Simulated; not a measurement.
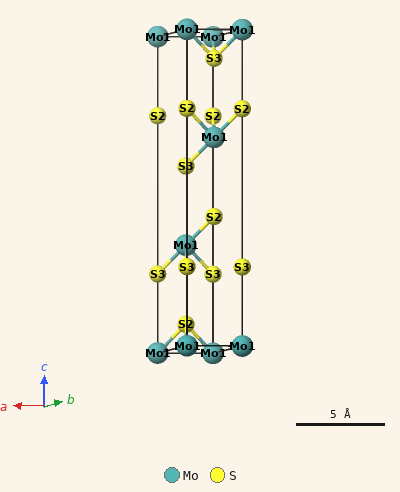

*The structure (ball-and-stick view of the cell 3 times as large as that of the calculation, set on its symmetry axes, seen at an oblique angle; atoms are numbered from 1 in the order of the input). An atom can appear more than once, as a periodic image.*

Near neighbours in the periodic cell (some may lie outside the picture): Mo has 6 S at 2.39 Å; S has 3 Mo at 2.39 Å.

**MoS$_{2}$: single-point calculation (part 1 of 2)**

The run: single-point calculation of MoS$_{2}$ (R-3m, 3 atoms in the cell). Method and program: DFT PBEsol+U, scalar-relativistic, plane waves, PAW, Ueff = 6 eV on Mo atom 1 d, spin-polarised.

The structure derives from an entry of the Crystallography Open Database. It belongs to a series of runs on one base structure; here: random orbitals: harmonics, high filling. Figures and captions count atoms from 1; the log counts them from 0 in places.

Log:
```
Warning: crystal.symmetry: narrowed to the stabiliser of the occupation matrices — unitary ops 12 → 4; lowered by the specified shell (site 0, l: d); largest admitted image defect 4.4e-16, smallest excluded 7.1e-1 — at a splitting's scale: the group the occupation matrices' own texture admits
basis.fft_grid_basis auto: the FFT boxes are laid along the combinations [[1, -1, 0], [0, 1, 0], [0, -1, 1]] of the cell's own vectors, 3.171, 6.383 and 3.171 Å long. The dense box has 24×45×24 points. Along the cell's own vectors, as sized, it would have 45×45×45, 3.52 times as many. Of the 12 symmetry operations that the crystal satisfies within crystal.symmetry.tolerance (time reversal apart; of a slab, those that keep its plane) the dense box along the cell's own vectors carries 12, and the one as laid loses 8 of those. basis.fft_grid_basis: typed keeps the cell's own vectors: state it where this run's energies or levels are differenced outside the engine with another run's, or held beside a run that keeps those vectors. Those combinations have planes normal to reciprocal vector 3, as the cell's own vectors have. Each planar average written beside output.write_density, output.write_potential has a row for each plane of the box: 24. The volumetric files lie along those combinations, not along the cell's own vectors: a cube or XSF file states them, and fields.json those of NumPy files.
Mo: projections on atomic orbitals take those of the free atom [Ar 3d10] 4s2 4p6 4d5 5s1, of charge +0.00 (hamiltonian.pseudopotentials.projection_atoms); the dataset's partial waves leave at most 6.0e-6 of an orbital's norm unspanned inside its sphere
S: projections on atomic orbitals take those of the free atom [Ne] 3s2 3p4, of charge +0.00 (hamiltonian.pseudopotentials.projection_atoms); the dataset's partial waves leave at most 1.6e-7 of an orbital's norm unspanned inside its sphere
Engine: dft, aarch64-unknown-linux-gnu
Pseudopotentials: kind: paw
Pseudopotential: Mo, paw, valence charge 14, recommended cutoff 420 eV (normal), Mo.paw
Pseudopotential: S, paw, valence charge 6, recommended cutoff 420 eV (normal), S.paw
Functional definition: PBEsol
  exchange = pbesol_x
  correlation = pbesol_c
Crystal: 3 atoms, lattice volume = 53.250 Å³
Basis set: ecut = 420 eV, 1023 PW (Γ), FFT grids on a1−a2, a2, −a2+a3, exchange–correlation on 48×90×48 points (8 copies of the dense FFT grid, shifted against one another)
Bands: 18, of which v1, the nominal top of the filled ones, is band 13 counted from 1 (12 counted from 0)
Symmetry: 4 space group operations
k-points: 100 of 343
Non-local potential: Mo, projectors of the file, l = 0: 3, l = 1: 2, l = 2: 2, l = 3: 1
Non-local potential: S, projectors of the file, l = 0: 2, l = 1: 2, l = 2: 2
PAW form: soft (Blöchl's): semilocal exchange-correlation on the pseudo side does not see the compensation charge
PAW frozen core: Mo, regenerated for the run's functional, and the local potential with it (the file was generated under x = pbe(κ = 0.804, μ = 0.2195149727645171), c = pbe(β = 0.06672455060314922))
PAW frozen core: S, regenerated for the run's functional, and the local potential with it (the file was generated under x = pbe(κ = 0.804, μ = 0.2195149727645171), c = pbe(β = 0.06672455060314922))
PAW one-centre angular grid: Mo, 590 points (default); XC on 64 Gauss nodes
PAW one-centre angular grid: S, 110 points (default); XC on 64 Gauss nodes
Initial density: superposition of atomic densities (chi_scale 0.1, normalization cell)
Starting moments: Σ|m| = 2 μB on 1 of 3 sites
Initial wavefunctions: pseudopotential atomic-orbital guess
Functional: x = pbesol(κ = 0.804, μ = 0.12345679012345678), c = pbesol(β = 0.046)
SCF iter   1: F=—  HF=-6661.046787 eV  |F-HF|=—  |Δ(HF+E_count)|=         —  Δρ=8.21e-2 (↑8.21e-2 ↓4.91e-2)  dr2=1.30e1  dr2_m=5.70e-1  M=1.694 μB ∫|m|=1.766 μB  β_m=0.30  ethr=3.10e-3  ⟨swp⟩=6.0  Hψ=19982  notcnv=0
preconditioner: auto → Kerker (q_TF=auto, 2.421 Å⁻¹)  [metal: Δε(μ)=0.040 eV  Ē_g=10.726 eV  σ=0.050 eV  W_gap=0.39  n_scr=16 (ndim 8)  ℏωp=21.6 eV  f_vac=0.002  D(μ)=0.60/eV (n_scr^D=2)]
spin=Collinear: Kerker preconditioning applied to the charge; magnetization (m = ρ↑ − ρ↓) channel mixes plain (no charge-response kernel on spin).
SCF iter   2: F=—  HF=-6658.968569 eV  |F-HF|=—  |Δ(HF+E_count)|=    2.08e0  Δρ=5.09e-2 (↑5.09e-2 ↓3.39e-2)  dr2=4.66e0  dr2_m=2.55e-1  M=1.673 μB ∫|m|=1.787 μB  β_m=0.30  ethr=3.10e-3  ⟨swp⟩=3.0  Hψ=8371  notcnv=0  defer=143
SCF iter   3: F=—  HF=-6657.989948 eV  |F-HF|=—  |Δ(HF+E_count)|=   9.79e-1  Δρ=2.30e-2 (↑1.42e-2 ↓2.30e-2)  dr2=4.07e-1  dr2_m=1.03e-1  M=1.479 μB ∫|m|=1.733 μB  β_m=0.30  ethr=3.10e-3  ⟨swp⟩=3.2  Hψ=8173  notcnv=0  defer=143
SCF iter   4: F=—  HF=-6658.044309 eV  |F-HF|=—  |Δ(HF+E_count)|=   5.44e-2  Δρ=1.80e-2 (↑1.80e-2 ↓1.36e-2)  dr2=4.03e-1  dr2_m=5.94e-2  M=1.609 μB ∫|m|=1.781 μB  β_m=1.00  ethr=1.57e-3  ⟨swp⟩=3.3  Hψ=8120  notcnv=0  defer=141
SCF iter   5: F=—  HF=-6658.001291 eV  |F-HF|=—  |Δ(HF+E_count)|=   4.30e-2  Δρ=3.58e-3 (↑3.58e-3 ↓2.94e-3)  dr2=3.42e-2  dr2_m=9.72e-4  M=1.521 μB ∫|m|=1.778 μB  β_m=0.30  ethr=1.55e-3  ⟨swp⟩=2.6  Hψ=6478  notcnv=0  defer=138
SCF iter   6: F=—  HF=-6657.995572 eV  |F-HF|=—  |Δ(HF+E_count)|=   5.72e-3  Δρ=1.26e-3 (↑1.02e-3 ↓1.26e-3)  dr2=1.35e-3  dr2_m=3.30e-4  M=1.548 μB ∫|m|=1.784 μB  β_m=1.00  ethr=1.32e-4  ⟨swp⟩=2.6  Hψ=6303  notcnv=0  defer=138
Mixer restart at iter 6: flushing history
SCF iter   7: F=—  HF=-6659.662977 eV  |F-HF|=—  |Δ(HF+E_count)|=         —  Δρ=1.06e-2 (↑1.06e-2 ↓8.57e-3)  dr2=4.46e-1  dr2_m=3.60e-3  M=1.461 μB ∫|m|=1.776 μB  β_m=0.30  ethr=5.18e-6  ⟨swp⟩=3.5  Hψ=9245  notcnv=0  defer=138
SCF iter   8: F=—  HF=-6660.713243 eV  |F-HF|=—  |Δ(HF+E_count)|=    1.05e0  Δρ=1.29e-2 (↑1.29e-2 ↓9.77e-3)  dr2=6.23e-1  dr2_m=6.98e-3  M=1.470 μB ∫|m|=1.786 μB  β_m=0.30  ethr=5.18e-6  ⟨swp⟩=3.0  Hψ=9219  notcnv=0  defer=136
SCF iter   9: F=—  HF=-6662.296721 eV  |F-HF|=—  |Δ(HF+E_count)|=    1.58e0  Δρ=4.19e-2 (↑4.19e-2 ↓3.69e-2)  dr2=7.56e0  dr2_m=1.99e-2  M=1.339 μB ∫|m|=1.739 μB  β_m=1.00  ethr=5.18e-6  ⟨swp⟩=4.2  Hψ=12383  notcnv=0  defer=127
SCF iter  10: F=—  HF=-6662.192603 eV  |F-HF|=—  |Δ(HF+E_count)|=   1.04e-1  Δρ=2.92e-2 (↑2.92e-2 ↓2.45e-2)  dr2=3.65e0  dr2_m=7.42e-3  M=1.356 μB ∫|m|=1.735 μB  β_m=1.00  ethr=5.18e-6  ⟨swp⟩=4.0  Hψ=12823  notcnv=0  defer=129
SCF iter  11: F=—  HF=-6662.707649 eV  |F-HF|=—  |Δ(HF+E_count)|=   5.15e-1  Δρ=3.48e-2 (↑3.48e-2 ↓3.17e-2)  dr2=5.60e0  dr2_m=4.12e-3  M=1.312 μB ∫|m|=1.688 μB  β_m=1.00  ethr=5.18e-6  ⟨swp⟩=3.0  Hψ=8237  notcnv=0  defer=129
SCF iter  12: F=—  HF=-6662.951702 eV  |F-HF|=—  |Δ(HF+E_count)|=   2.44e-1  Δρ=3.74e-2 (↑3.74e-2 ↓3.47e-2)  dr2=6.60e0  dr2_m=3.60e-3  M=1.253 μB ∫|m|=1.621 μB  β_m=1.00  ethr=5.18e-6  ⟨swp⟩=2.5  Hψ=7156  notcnv=0  defer=129
SCF iter  13: F=—  HF=-6663.126903 eV  |F-HF|=—  |Δ(HF+E_count)|=   1.75e-1  Δρ=4.00e-2 (↑4.00e-2 ↓3.74e-2)  dr2=7.63e0  dr2_m=3.45e-3  M=1.175 μB ∫|m|=1.550 μB  β_m=1.00  ethr=5.18e-6  ⟨swp⟩=2.6  Hψ=6893  notcnv=0  defer=127
SCF iter  14: F=—  HF=-6663.292432 eV  |F-HF|=—  |Δ(HF+E_count)|=   1.66e-1  Δρ=4.30e-2 (↑4.30e-2 ↓4.07e-2)  dr2=8.92e0  dr2_m=3.15e-3  M=1.071 μB ∫|m|=1.469 μB  β_m=1.00  ethr=5.18e-6  ⟨swp⟩=2.9  Hψ=7256  notcnv=0  defer=122
SCF iter  15: F=—  HF=-6663.399339 eV  |F-HF|=—  |Δ(HF+E_count)|=   1.07e-1  Δρ=4.52e-2 (↑4.52e-2 ↓4.30e-2)  dr2=9.98e0  dr2_m=3.32e-3  M=1.001 μB ∫|m|=1.389 μB  β_m=1.00  ethr=5.18e-6  ⟨swp⟩=2.6  Hψ=6709  notcnv=0  defer=120
SCF iter  16: F=—  HF=-6662.963052 eV  |F-HF|=—  |Δ(HF+E_count)|=   4.36e-1  Δρ=3.94e-2 (↑3.94e-2 ↓3.58e-2)  dr2=7.25e0  dr2_m=5.19e-3  M=1.002 μB ∫|m|=1.372 μB  β_m=1.00  ethr=5.18e-6  ⟨swp⟩=3.0  Hψ=9320  notcnv=0  defer=122
SCF iter  17: F=—  HF=-6662.721977 eV  |F-HF|=—  |Δ(HF+E_count)|=   2.41e-1  Δρ=3.52e-2 (↑3.52e-2 ↓3.19e-2)  dr2=5.68e0  dr2_m=4.09e-3  M=1.003 μB ∫|m|=1.371 μB  β_m=1.00  ethr=5.18e-6  ⟨swp⟩=3.1  Hψ=8705  notcnv=0  defer=137
SCF iter  18: F=—  HF=-6662.541242 eV  |F-HF|=—  |Δ(HF+E_count)|=   1.81e-1  Δρ=3.12e-2 (↑3.12e-2 ↓2.83e-2)  dr2=4.46e0  dr2_m=3.45e-3  M=1.006 μB ∫|m|=1.374 μB  β_m=1.00  ethr=5.18e-6  ⟨swp⟩=3.1  Hψ=8085  notcnv=0  defer=137
SCF iter  19: F=—  HF=-6662.090418 eV  |F-HF|=—  |Δ(HF+E_count)|=   4.51e-1  Δρ=1.86e-2 (↑1.86e-2 ↓1.42e-2)  dr2=1.32e0  dr2_m=7.61e-3  M=1.148 μB ∫|m|=1.441 μB  β_m=1.00  ethr=5.18e-6  ⟨swp⟩=4.1  Hψ=11307  notcnv=0  defer=139
SCF iter  20: F=—  HF=-6661.963424 eV  |F-HF|=—  |Δ(HF+E_count)|=   1.27e-1  Δρ=4.89e-3 (↑4.41e-3 ↓4.89e-3)  dr2=1.26e-2  dr2_m=7.93e-3  M=1.353 μB ∫|m|=1.567 μB  β_m=1.00  ethr=5.18e-6  ⟨swp⟩=3.7  Hψ=11734  notcnv=0  defer=139
SCF iter  21: F=—  HF=-6662.067119 eV  |F-HF|=—  |Δ(HF+E_count)|=   1.04e-1  Δρ=4.27e-3 (↑2.90e-3 ↓4.27e-3)  dr2=4.95e-2  dr2_m=1.16e-3  M=1.421 μB ∫|m|=1.630 μB  β_m=0.30  ethr=5.18e-6  ⟨swp⟩=2.1  Hψ=6871  notcnv=0  defer=131
Mixer restart at iter 21: flushing history
spin-set hold released at iteration 21 (site moments' squared step at or under half its running peak, from the soft ceiling on): the magnetisation degrees of freedom join the quasi-Newton model from the next iteration; the mixer history was flushed
SCF iter  22: F=—  HF=-6662.127673 eV  |F-HF|=—  |Δ(HF+E_count)|=   6.06e-2  Δρ=4.79e-3 (↑2.99e-3 ↓4.79e-3)  dr2=5.79e-2  dr2_m=1.94e-3  M=1.460 μB ∫|m|=1.665 μB  β_m=0.53  ethr=5.18e-6  ⟨swp⟩=2.0  Hψ=5680  notcnv=0  defer=131
SCF iter  23: F=—  HF=-6662.208398 eV  |F-HF|=—  |Δ(HF+E_count)|=   8.07e-2  Δρ=2.49e-3 (↑2.49e-3 ↓2.05e-3)  dr2=5.16e-3  dr2_m=1.39e-3  M=1.571 μB ∫|m|=1.771 μB  β_m=0.66  ethr=5.18e-6  ⟨swp⟩=3.1  Hψ=9487  notcnv=0  defer=131
SCF iter  24: F=—  HF=-6662.212167 eV  |F-HF|=—  |Δ(HF+E_count)|=   3.77e-3  Δρ=2.02e-3 (↑1.11e-3 ↓2.02e-3)  dr2=4.81e-3  dr2_m=8.03e-4  M=1.605 μB ∫|m|=1.805 μB  β_m=0.83  ethr=5.18e-6  ⟨swp⟩=2.2  Hψ=7193  notcnv=0  defer=106
SCF iter  25: F=—  HF=-6662.219074 eV  |F-HF|=—  |Δ(HF+E_count)|=   6.91e-3  Δρ=1.28e-3 (↑7.23e-4 ↓1.28e-3)  dr2=7.87e-4  dr2_m=4.27e-4  M=1.679 μB ∫|m|=1.884 μB  β_m=0.92  ethr=5.18e-6  ⟨swp⟩=2.2  Hψ=6078  notcnv=0  defer=106
SCF iter  26: F=—  HF=-6662.224598 eV  |F-HF|=—  |Δ(HF+E_count)|=   5.52e-3  Δρ=7.91e-4 (↑6.76e-4 ↓7.91e-4)  dr2=1.11e-4  dr2_m=2.49e-4  M=1.728 μB ∫|m|=1.949 μB  β_m=0.73  ethr=3.03e-6  ⟨swp⟩=2.1  Hψ=6329  notcnv=0  defer=104
SCF iter  27: F=—  HF=-6662.230212 eV  |F-HF|=—  |Δ(HF+E_count)|=   5.61e-3  Δρ=5.61e-4 (↑5.61e-4 ↓4.83e-4)  dr2=6.63e-5  dr2_m=1.14e-4  M=1.782 μB ∫|m|=2.039 μB  β_m=0.98  ethr=4.27e-7  ⟨swp⟩=3.1  Hψ=8350  notcnv=0  defer=104
SCF iter  28: F=—  HF=-6662.231760 eV  |F-HF|=—  |Δ(HF+E_count)|=   1.55e-3  Δρ=8.68e-4 (↑8.68e-4 ↓6.07e-4)  dr2=1.39e-3  dr2_m=5.13e-5  M=1.800 μB ∫|m|=2.109 μB  β_m=0.99  ethr=2.55e-7  ⟨swp⟩=3.1  Hψ=8428  notcnv=0  defer=104  recentre
SCF iter  29: F=—  HF=-6662.231185 eV  |F-HF|=—  |Δ(HF+E_count)|=   5.75e-4  Δρ=9.99e-4 (↑5.61e-4 ↓9.99e-4)  dr2=1.99e-3  dr2_m=9.18e-5  M=1.779 μB ∫|m|=2.066 μB  β_m=0.79  ethr=2.55e-7  ⟨swp⟩=3.1  Hψ=8114  notcnv=0  defer=104
SCF iter  30: F=—  HF=-6662.232102 eV  |F-HF|=—  |Δ(HF+E_count)|=   9.17e-4  Δρ=1.08e-4 (↑1.08e-4 ↓1.08e-4)  dr2=8.06e-6  dr2_m=4.21e-6  M=1.790 μB ∫|m|=2.119 μB  β_m=0.89  ethr=2.55e-7  ⟨swp⟩=3.0  Hψ=7611  notcnv=0  defer=104
SCF iter  31: F=—  HF=-6662.232279 eV  |F-HF|=—  |Δ(HF+E_count)|=   1.78e-4  Δρ=2.87e-4 (↑2.87e-4 ↓1.39e-4)  dr2=1.20e-4  dr2_m=3.79e-6  M=1.803 μB ∫|m|=2.152 μB  β_m=0.67  ethr=3.10e-8  ⟨swp⟩=3.1  Hψ=8289  notcnv=0  defer=104  recentre
SCF iter  32: F=—  HF=-6662.232361 eV  |F-HF|=—  |Δ(HF+E_count)|=   8.22e-5  Δρ=2.98e-4 (↑2.98e-4 ↓1.26e-4)  dr2=9.87e-5  dr2_m=6.26e-6  M=1.810 μB ∫|m|=2.165 μB  β_m=0.97  ethr=3.10e-8  ⟨swp⟩=2.2  Hψ=6228  notcnv=0  defer=104
SCF iter  33: F=—  HF=-6662.232135 eV  |F-HF|=—  |Δ(HF+E_count)|=   2.27e-4  Δρ=1.70e-4 (↑1.70e-4 ↓7.65e-5)  dr2=1.74e-5  dr2_m=4.09e-6  M=1.790 μB ∫|m|=2.124 μB  β_m=0.99  ethr=3.10e-8  ⟨swp⟩=3.2  Hψ=8093  notcnv=0  defer=104
SCF iter  34: F=—  HF=-6662.232127 eV  |F-HF|=—  |Δ(HF+E_count)|=   7.40e-6  Δρ=1.92e-4 (↑1.92e-4 ↓7.81e-5)  dr2=3.05e-5  dr2_m=3.86e-6  M=1.790 μB ∫|m|=2.123 μB  β_m=0.39  ethr=3.10e-8  ⟨swp⟩=1.8  Hψ=4844  notcnv=0  defer=103
SCF iter  35: F=—  HF=-6662.231932 eV  |F-HF|=—  |Δ(HF+E_count)|=   1.95e-4  Δρ=2.14e-4 (↑2.05e-4 ↓2.14e-4)  dr2=1.46e-5  dr2_m=1.89e-5  M=1.786 μB ∫|m|=2.104 μB  β_m=0.73  ethr=3.10e-8  ⟨swp⟩=3.1  Hψ=7155  notcnv=0  defer=103
SCF iter  36: F=—  HF=-6662.232138 eV  |F-HF|=—  |Δ(HF+E_count)|=   2.05e-4  Δρ=1.27e-4 (↑1.07e-4 ↓1.27e-4)  dr2=7.34e-6  dr2_m=5.72e-6  M=1.789 μB ∫|m|=2.125 μB  β_m=0.87  ethr=3.10e-8  ⟨swp⟩=3.0  Hψ=7582  notcnv=0  defer=103
SCF iter  37: F=—  HF=-6662.232194 eV  |F-HF|=—  |Δ(HF+E_count)|=   5.57e-5  Δρ=1.03e-4 (↑1.03e-4 ↓9.85e-5)  dr2=2.07e-6  dr2_m=4.46e-6  M=1.791 μB ∫|m|=2.134 μB  β_m=0.93  ethr=2.82e-8  ⟨swp⟩=2.1  Hψ=6124  notcnv=0  defer=103
SCF iter  38: F=—  HF=-6662.232258 eV  |F-HF|=—  |Δ(HF+E_count)|=   6.41e-5  Δρ=1.40e-4 (↑9.61e-5 ↓1.40e-4)  dr2=1.32e-5  dr2_m=5.42e-6  M=1.795 μB ∫|m|=2.146 μB  β_m=0.97  ethr=7.95e-9  ⟨swp⟩=3.0  Hψ=7658  notcnv=0  defer=103
SCF iter  39: F=—  HF=-6662.232190 eV  |F-HF|=—  |Δ(HF+E_count)|=   6.73e-5  Δρ=1.42e-4 (↑9.51e-5 ↓1.42e-4)  dr2=1.46e-5  dr2_m=5.32e-6  M=1.791 μB ∫|m|=2.134 μB  β_m=0.10  ethr=7.95e-9  ⟨swp⟩=3.0  Hψ=7171  notcnv=0  defer=103
SCF iter  40: F=—  HF=-6662.232230 eV  |F-HF|=—  |Δ(HF+E_count)|=   3.96e-5  Δρ=1.49e-4 (↑1.04e-4 ↓1.49e-4)  dr2=1.46e-5  dr2_m=6.19e-6  M=1.793 μB ∫|m|=2.141 μB  β_m=0.09  ethr=7.95e-9  ⟨swp⟩=3.0  Hψ=7001  notcnv=0  defer=103
SCF iter  41: F=—  HF=-6662.232347 eV  |F-HF|=—  |Δ(HF+E_count)|=   1.17e-4  Δρ=1.78e-4 (↑1.11e-4 ↓1.78e-4)  dr2=2.49e-5  dr2_m=7.50e-6  M=1.802 μB ∫|m|=2.161 μB  β_m=0.16  ethr=7.95e-9  ⟨swp⟩=3.1  Hψ=7929  notcnv=0  defer=103
SCF iter  42: F=—  HF=-6662.232626 eV  |F-HF|=—  |Δ(HF+E_count)|=   2.79e-4  Δρ=3.76e-4 (↑2.76e-4 ↓3.76e-4)  dr2=2.23e-4  dr2_m=2.61e-5  M=1.822 μB ∫|m|=2.196 μB  β_m=0.12  ethr=7.95e-9  ⟨swp⟩=3.6  Hψ=8874  notcnv=0  defer=103  recentre
SCF iter  43: F=—  HF=-6662.232662 eV  |F-HF|=—  |Δ(HF+E_count)|=   3.68e-5  Δρ=3.65e-4 (↑2.68e-4 ↓3.65e-4)  dr2=2.04e-4  dr2_m=2.50e-5  M=1.824 μB ∫|m|=2.199 μB  β_m=0.22  ethr=7.95e-9  ⟨swp⟩=2.0  Hψ=6002  notcnv=0  defer=104
SCF iter  44: F=—  HF=-6662.232854 eV  |F-HF|=—  |Δ(HF+E_count)|=   1.91e-4  Δρ=5.16e-4 (↑5.16e-4 ↓4.93e-4)  dr2=6.70e-4  dr2_m=2.97e-5  M=1.839 μB ∫|m|=2.227 μB  β_m=0.09  ethr=7.95e-9  ⟨swp⟩=3.5  Hψ=8862  notcnv=0  defer=104  recentre
SCF iter  45: F=—  HF=-6662.232309 eV  |F-HF|=—  |Δ(HF+E_count)|=   5.45e-4  Δρ=1.21e-4 (↑1.18e-4 ↓1.21e-4)  dr2=2.17e-6  dr2_m=6.26e-6  M=1.799 μB ∫|m|=2.154 μB  β_m=0.11  ethr=7.95e-9  ⟨swp⟩=4.0  Hψ=9902  notcnv=0  defer=104
SCF iter  46: F=—  HF=-6662.232381 eV  |F-HF|=—  |Δ(HF+E_count)|=   7.22e-5  Δρ=2.42e-4 (↑1.62e-4 ↓2.42e-4)  dr2=6.51e-5  dr2_m=1.28e-5  M=1.805 μB ∫|m|=2.167 μB  β_m=0.26  ethr=7.95e-9  ⟨swp⟩=2.8  Hψ=7962  notcnv=0  defer=104  recentre
SCF iter  47: F=—  HF=-6662.232416 eV  |F-HF|=—  |Δ(HF+E_count)|=   3.45e-5  Δρ=1.75e-4 (↑1.75e-4 ↓1.07e-4)  dr2=1.01e-5  dr2_m=8.32e-6  M=1.809 μB ∫|m|=2.169 μB  β_m=0.15  ethr=7.95e-9  ⟨swp⟩=3.0  Hψ=7593  notcnv=0  defer=104
```

Time and hardware: the run behind this (3 atoms in its input) took 1.8 min on 2 threads of Arm Neoverse N1, with a peak memory of 0.7 GiB. The command was `dft run input.yaml --threads 2 --pin off --max-ram 3072MiB --backend cpu --events-out ev --progress --plain --runs-dir out`. The host was shared with other jobs. The program was a development build.
